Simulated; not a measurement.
## Run report: BaTiO3, single-point calculation

- system: BaTiO3 (Pm, 10 atoms in the cell)
- method: DFT r2SCAN+U, scalar-relativistic, plane waves, PAW, Ueff = 4 eV on Ti d, no spin polarisation

The structure derives from an entry of the Crystallography Open Database. It belongs to a series of runs on one base structure; here: mode 17 (292.7 1/cm) frozen in, largest displacement +0.060 A. Figures and captions count atoms from 1; the log counts them from 0 in places.

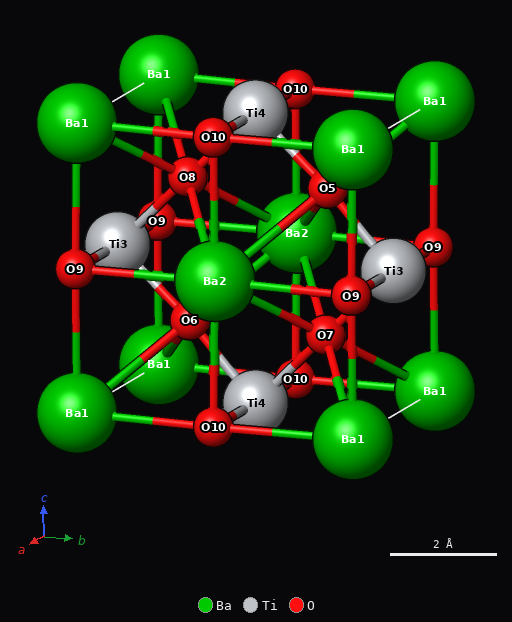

**Figure 1.** The structure as given in the input (ball-and-stick view of the cell of the calculation, seen slightly off an axis; atoms are numbered from 1 in the order of the input). An atom can appear more than once, as a periodic image.

Input
```yaml
crystal:
  lattice:
    - [0.0, -2.8424767306, -2.8480072403]
    - [-3.9951440287, 2.8424767306, -2.8480072403]
    - [3.9951440287, 2.8424767306, -2.8480072403]
  atoms:
    - { symbol: Ba, position: [0.9955570035, 0.9978154212, 0.9978154212] }
    - { symbol: Ba, position: [0.9955570035, 0.4978154212, 0.4978154212] }
    - { symbol: Ti, position: [0.4862704271, 0.9932905703, 0.4932905703] }
    - { symbol: Ti, position: [0.4862704271, 0.4932905703, 0.9932905703] }
    - { symbol: O, position: [0.4947784641, 0.7579433077, 0.7579433077] }
    - { symbol: O, position: [0.4947784641, 0.2579433077, 0.2579433077] }
    - { symbol: O, position: [0.515799308, 0.755927303, 0.255927303] }
    - { symbol: O, position: [0.515799308, 0.255927303, 0.755927303] }
    - { symbol: O, position: [0.0119617702, -0.0033825446, 0.4966174554] }
    - { symbol: O, position: [0.0119617702, 0.4966174554, -0.0033825446] }
basis:
  ecutwfc: 500
kpoints:
  mp_grid: { grid: [6, 4, 4] }
hamiltonian:
  xc: r2scan
  hubbard: { sites: [{ species: Ti, l: d, u_eff: 4.0 }] }
scf:
  occupations: { method: gaussian, width: 0.05 }
output:
  forces: true
  stress: true
  eigenvalues: true
  write_density: true
  write_potential: true
  elf: true
  volumetric_format: npy
```

Run as:
```bash
dft run input.yaml --threads 2 --pin off --max-ram 5120MiB --backend cpu --events-out ev --progress --plain --runs-dir out
```

Output
```
Ba: projections on atomic orbitals take those of the free atom [Kr 4d10] 5s2 5p6 6s2, of charge +0.00 (hamiltonian.pseudopotentials.projection_atoms); the dataset's partial waves leave at most 9.7e-6 of an orbital's norm unspanned inside its sphere
Ti: projections on atomic orbitals take those of the free atom [Ne] 3s2 3p6 3d2 4s2, of charge +0.00 (hamiltonian.pseudopotentials.projection_atoms); the dataset's partial waves leave at most 4.1e-7 of an orbital's norm unspanned inside its sphere
O: projections on atomic orbitals take those of the free atom [He] 2s2 2p4, of charge +0.00 (hamiltonian.pseudopotentials.projection_atoms); the dataset's partial waves leave at most 1.9e-8 of an orbital's norm unspanned inside its sphere
Engine: dft, x86_64-unknown-linux-gnu
Pseudopotentials: kind: paw
Pseudopotential: Ba, paw, valence charge 10, recommended cutoff 500 eV (meta_gga), Ba.paw
Pseudopotential: Ti, paw, valence charge 12, recommended cutoff 500 eV (meta_gga), Ti.paw
Pseudopotential: O, paw, valence charge 6, recommended cutoff 500 eV (meta_gga), O.paw
Functional definition: r2SCAN
  parameter k0 = 0.174
  parameter k1 = 0.065
  parameter a1 = 4.9479
  exchange = r2scan_x(k0 = k0, k1 = k1, a1 = a1)
  correlation = r2scan_c
Crystal: 10 atoms, lattice volume = 129.369 Å³
Basis set: ecut = 500 eV, 3291 PW (Γ), exchange–correlation on 120×180×180 points (64 copies of the dense FFT grid, shifted against one another)
Bands: 50, of which v1, the nominal top of the filled ones, is band 40 counted from 1 (39 counted from 0)
Symmetry: 4 space group operations
Space group: Pm (ITA 6), of the structure as read, at distance tolerance 5.1e-5 Å
k-points: 34 of 96 (time reversal used)
Non-local potential: Ba, projectors of the file, l = 0: 3, l = 1: 2, l = 2: 2, l = 3: 2
Non-local potential: Ti, projectors of the file, l = 0: 3, l = 1: 2, l = 2: 3, l = 3: 1
Non-local potential: O, projectors of the file, l = 0: 2, l = 1: 2, l = 2: 1
PAW form: soft (Blöchl's): semilocal exchange-correlation on the pseudo side does not see the compensation charge
PAW frozen core: Ba, regenerated for the run's functional (the file was generated under x = pbe(κ = 0.804, μ = 0.2195149727645171), c = pbe(β = 0.06672455060314922))
PAW frozen core: Ti, regenerated for the run's functional (the file was generated under x = pbe(κ = 0.804, μ = 0.2195149727645171), c = pbe(β = 0.06672455060314922))
PAW frozen core: O, regenerated for the run's functional (the file was generated under x = pbe(κ = 0.804, μ = 0.2195149727645171), c = pbe(β = 0.06672455060314922))
PAW one-centre angular grid: Ba, 302 points (default); XC on 160 Gauss nodes
PAW one-centre angular grid: Ti, 590 points (default); XC on 160 Gauss nodes
PAW one-centre angular grid: O, 302 points (default); XC on 160 Gauss nodes
Initial density: superposition of atomic densities (chi_scale 0.1, normalization cell, long waves of neutral atoms under a Hubbard term (reshape's long-wave potential 0.00 eV rms, cloud 2.81 Å wide))
Initial wavefunctions: pseudopotential atomic-orbital guess
Functional: x = r2scan, c = r2scan; τ floored in thin density (d = 2e-4 eV/Å³)
SCF iter   1: F=—  HF=-20361.637218 eV  |F-HF|=—  |Δ(HF+E_count)|=         —  Δρ=6.81e-2  dr2=8.43e0  dr2_τ=7.33e-1  ethr=3.10e-3  ⟨swp⟩=8.3  Hψ=7962  notcnv=0
preconditioner: auto → Resta (q_TF=auto, 2.518 Å⁻¹)  ε∞=4.7  [insulator: Δε(μ)=4.269 eV  Ē_g=13.143 eV  σ=0.050 eV  W_gap=1.00  n_scr=38 (ndim 8)  ℏωp=25.3 eV  f_vac=0.000  D(μ)=0.00/eV (n_scr^D=0)  ε∞_Penn≈4.7]
SCF iter   2: F=—  HF=-20360.815855 eV  |F-HF|=—  |Δ(HF+E_count)|=   8.21e-1  Δρ=3.42e-2  dr2=1.22e0  dr2_τ=1.94e-1  ethr=3.10e-3  ⟨swp⟩=4.0  Hψ=3936  notcnv=0  defer=99
SCF iter   3: F=—  HF=-20360.818529 eV  |F-HF|=—  |Δ(HF+E_count)|=   2.67e-3  Δρ=1.37e-2  dr2=2.59e-1  dr2_τ=2.28e-2  ethr=1.53e-3  ⟨swp⟩=2.4  Hψ=2481  notcnv=0  defer=99
SCF iter   4: F=—  HF=-20360.840949 eV  |F-HF|=—  |Δ(HF+E_count)|=   2.24e-2  Δρ=6.01e-3  dr2=3.84e-2  dr2_τ=5.86e-3  ethr=3.23e-4  ⟨swp⟩=2.6  Hψ=2944  notcnv=0  defer=97
SCF iter   5: F=—  HF=-20360.840621 eV  |F-HF|=—  |Δ(HF+E_count)|=   3.27e-4  Δρ=1.93e-3  dr2=4.71e-3  dr2_τ=3.96e-4  ethr=4.80e-5  ⟨swp⟩=3.4  Hψ=3394  notcnv=0  defer=78
SCF iter   6: F=—  HF=-20360.840397 eV  |F-HF|=—  |Δ(HF+E_count)|=   2.24e-4  Δρ=4.81e-4  dr2=3.31e-4  dr2_τ=2.78e-5  ethr=5.89e-6  ⟨swp⟩=2.6  Hψ=2915  notcnv=0  defer=78
SCF iter   7: F=—  HF=-20360.840387 eV  |F-HF|=—  |Δ(HF+E_count)|=   9.77e-6  Δρ=2.28e-4  dr2=6.86e-5  dr2_τ=5.81e-6  ethr=4.14e-7  ⟨swp⟩=2.1  Hψ=2410  notcnv=0  defer=75
SCF iter   8: F=—  HF=-20360.840376 eV  |F-HF|=—  |Δ(HF+E_count)|=   1.15e-5  Δρ=3.87e-5  dr2=1.09e-6  dr2_τ=2.30e-7  ethr=8.57e-8  ⟨swp⟩=2.0  Hψ=2537  notcnv=0  defer=75
SCF iter   9: F=-20360.840377 eV  HF=-20360.840377 eV  |F-HF|=2.81e-8  |Δ(HF+E_count)|=   8.29e-7  Δρ=5.85e-6  dr2=2.86e-8  dr2_τ=5.23e-9  ethr=1.25e-10  ⟨swp⟩=15.4  Hψ=13446  notcnv=0
SCF 1 converged in 9 iterations: F = -20360.840377 eV  dr2 = 2.86e-8
  greatest PAW one-centre occupation: 1.000 electrons in one spin orbital (limit 2), on the Ti atom at site 3 (counted from 0), in its partial waves of l = 0
```

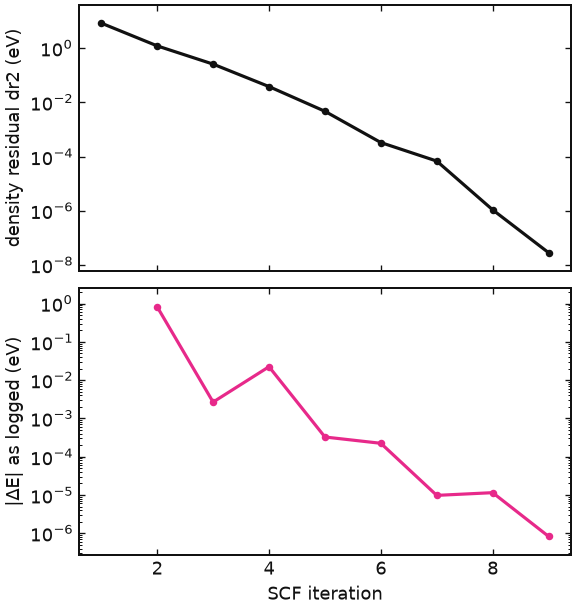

**Figure 2.** Convergence of the self-consistent field: density residual dr2 and size of the energy change against the SCF iteration. The residual falls at every step.

```
SCF converged after 9 iterations
Free energy (F): -20360.840377 eV
Harris-Foulkes:  -20360.840377 eV  (|F-HF|=2.81e-8)
Internal energy: -20360.840377 eV  (E = F + TS)
E sigma→0 (E₀):  -20360.840377 eV
Fermi energy:    11.447825 eV
--- Per-component energies (eV) ---
  E_band       = -362.217601
  E_kinetic    = 1946.467541
  E_local      = -4209.803071  (includes V_loc(G=0)·N_el)
  E_nonlocal   = 395.969526
  E_hartree    = 1637.635910
  E_xc         = -951.284094
  E_vxc        = -1209.234324  (∫ρ·V_xc dr)
  E_hubbard    = 6.521939  (on-site DFT+U / exact-exchange correction)
  E_vhub       = 4.607711  (the Hubbard potential's part of the band-sum identity)
  E_paw        = -13568.325788  (= ΣΔE_a)
  E_vpaw       = -638.996943  (= ΣTr[D̂ρ^β])
  E_aug_tail   = 0.006211  (compensation charges beyond the density's cutoff)
  E_vtau       = 73.495790  (kinetic-family band-sum trace: ∫τ·v_τ [+ j·A + Jᵃ·Aᵃ] dr)
  E_ewald      = -5617.470823
  E_core_change = -0.557728  (= ΣΔE_core)
  E_smearing   = -0.000000  (= −TS)
  E_closure    = 0.000000  (closes the sum)
  Σ components = -20360.840377   (vs F -20360.840377, Δ=0.00e0)
--- Forces (eV/Å), atoms counted from 1 ---
  atom   1  Ba     0.00000000    -0.00810681    -0.00023371
  atom   2  Ba     0.00000000    -0.00810681    -0.00023371
  atom   3  Ti     0.00000000    -0.01381753    -0.00071084
  atom   4  Ti     0.00000000    -0.01381753    -0.00071084
  atom   5  O     -0.00000000    -0.30413525     0.00272148
  atom   6  O     -0.00000000    -0.30413525     0.00272148
  atom   7  O      0.00000000     0.16674499     0.16270635
  atom   8  O      0.00000000     0.16674499     0.16270635
  atom   9  O     -0.00000000     0.15935806    -0.16437624
  atom  10  O     -0.00000000     0.15935806    -0.16437624
  max |Σ_I F_I| component: 2.14e-4 eV/Å
--- Stress (GPa, compression-positive) ---
        0.010749       0.000000      -0.000000
        0.000000      -0.014147       0.274987
       -0.000000       0.274986       0.094855
  P = ⅓ Tr σ = 0.0305 GPa (0.305 kbar)
--- Band table (eV; the first three rows and the last of 34) ---
  k-point 0: bands = ["-49.8567", "-49.8545", "-25.0038", "-24.9862", "-24.9665", "-24.9614", "-24.9600", "-24.9398", "-15.3444", "-15.1167", "-7.8201", "-7.4454", "-7.1218", "-7.0927", "-7.0671", "-7.0671", "-0.2017", "-0.1807", "-0.1289", "-0.1284", "-0.1179", "0.2466", "5.5942", "6.1830", "6.2353", "7.5378", "7.5675", "7.5735", "7.5902", "7.6025", "8.1493", "8.7831", "8.8026", "8.8744", "9.1217", "9.1517", "9.6806", "9.7371", "9.7682", "9.9884", "12.8596", "12.9585", "12.9930", "14.1987", "14.2263", "14.2560", "14.2775", "14.5552", "14.9778", "15.6670"]
  k-point 1: bands = ["-49.8564", "-49.8549", "-24.9977", "-24.9795", "-24.9693", "-24.9630", "-24.9618", "-24.9467", "-15.3085", "-15.1472", "-7.8194", "-7.6105", "-7.0984", "-7.0927", "-7.0571", "-7.0117", "-0.1819", "-0.1346", "-0.0738", "-0.0378", "0.0248", "0.1902", "5.8484", "6.3406", "6.6090", "7.1791", "7.4098", "7.4562", "7.5331", "7.7028", "8.3733", "8.4298", "8.5615", "8.8289", "8.8739", "9.0884", "9.0894", "9.5779", "9.6477", "9.8178", "13.0299", "13.1749", "13.2611", "13.9910", "14.1063", "14.3517", "14.4436", "14.9061", "14.9618", "16.2181"]
  k-point 2: bands = ["-49.8557", "-49.8557", "-24.9831", "-24.9831", "-24.9631", "-24.9631", "-24.9629", "-24.9629", "-15.2252", "-15.2252", "-7.7776", "-7.7776", "-7.0886", "-7.0886", "-7.0163", "-7.0163", "-0.1560", "-0.1560", "0.0541", "0.0541", "0.1525", "0.1525", "6.4287", "6.4287", "6.8700", "6.8700", "7.4441", "7.4441", "7.5151", "7.5151", "8.0930", "8.0930", "8.4228", "8.4228", "8.9759", "8.9759", "9.1509", "9.1509", "9.5458", "9.5458", "13.4774", "13.4774", "13.6731", "13.6731", "13.8479", "13.8479", "14.7892", "14.7892", "16.1973", "16.1973"]
  k-point 33: bands = ["-49.8546", "-49.8545", "-25.0091", "-25.0078", "-25.0025", "-24.9862", "-24.9578", "-24.9365", "-15.1217", "-15.1160", "-7.4373", "-7.4228", "-7.1251", "-7.1182", "-7.1177", "-7.0708", "-0.2019", "-0.1784", "-0.1685", "-0.1603", "0.2480", "0.2563", "5.5969", "5.6155", "6.1358", "6.1691", "6.2178", "6.2180", "7.4389", "7.5067", "7.5676", "7.5966", "8.1835", "8.2146", "9.1403", "9.1411", "9.1424", "9.1709", "9.9226", "9.9918", "14.2517", "14.2611", "14.2669", "14.2912", "14.5348", "14.5922", "15.0013", "15.0936", "17.8571", "17.9489"]
Occupation matrices written to [file]
```

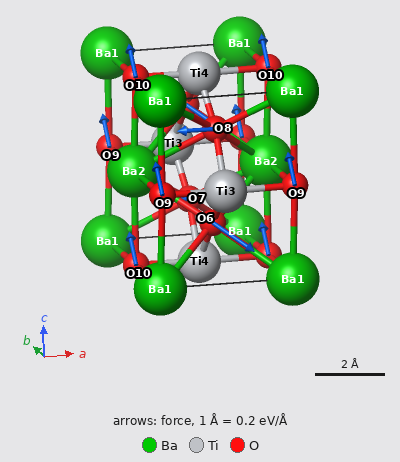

**Figure 3.** Forces on the atoms as blue arrows (ball-and-stick view of the cell of the calculation, seen slightly off an axis; atoms are numbered from 1 in the order of the input); the smallest are left out. The largest act on O5, O6 (0.30 eV/Å); O7, O8, O9, O10 (0.23 eV/Å). The geometry is not a stationary point of this energy.

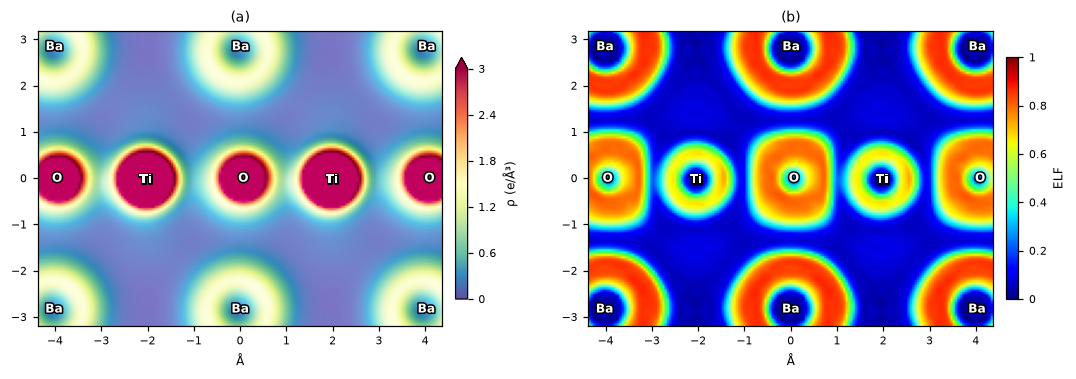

**Figure 4.** (a) valence pseudo-density; (b) ELF on the (001) plane of the calculation cell. Atoms in the plane: Ba, Ti and O. Ti–O (1.91 Å): ρ is about 0.81 e/Å³ halfway; the ELF is about 0.25 at the midpoint. Ti–O (2.12 Å): ρ at the midpoint is about 0.46 e/Å³; the ELF is about 0.15 at the midpoint. Away from the nuclei the density in this plane falls to 0.03 e/Å³ at its lowest. The strong features right at Ba and Ti lie inside the PAW spheres (semicore, d or f shells) and say nothing about bonding. The fields are those of the smooth PAW valence density.

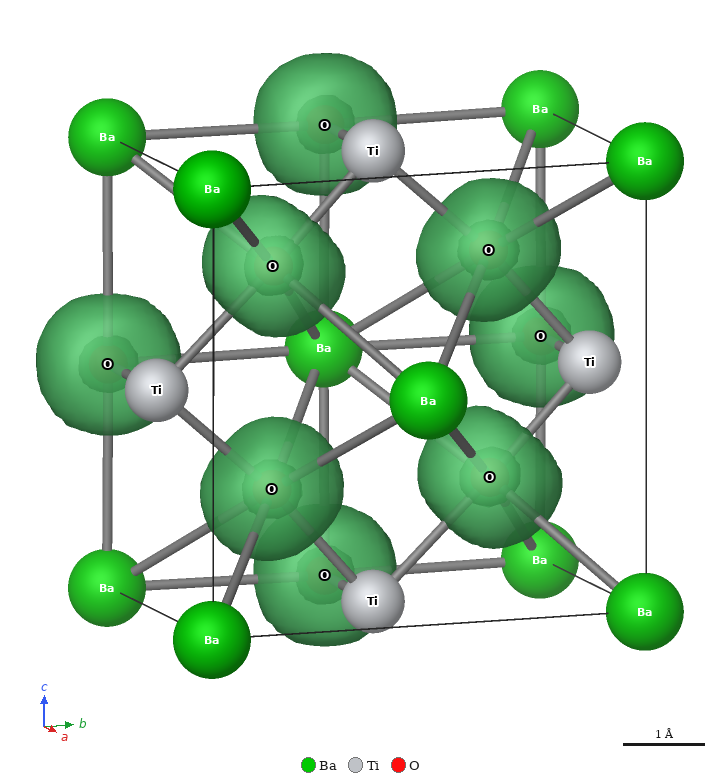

**Figure 5.** Isosurface of the ELF at 0.7 (green), seen slightly off an axis. Core shells and regions of very low density are left out. Sticks mark near contacts. The outline is the calculation cell. Along the contacts the grid gives the following. Ti–O (1.91 Å): the ELF is about 0.25 at the midpoint. Ba–O (2.78 Å): the ELF is about 0.10 at the midpoint, as expected for a contact without a shared pair.

Summary

| quantity | value |
| --- | --- |
| outcome | converged |
| space group (tolerance 0.01 Å) | Pm (6) |
| electrons treated | 80 |
| free energy | −20360.8404 eV |
| Fermi energy | 11.448 eV |
| gap on the k-point mesh | 2.82 eV |
| pressure | 0.03 GPa |
| largest force (length of the vector) | 0.304 eV/Å |
| hardware | 2 threads of AMD EPYC (Zen 5), 32 GiB of memory available, shared host |
| wall time | 14 s (CPU time 28 s) |
| peak memory | 0.94 GiB |
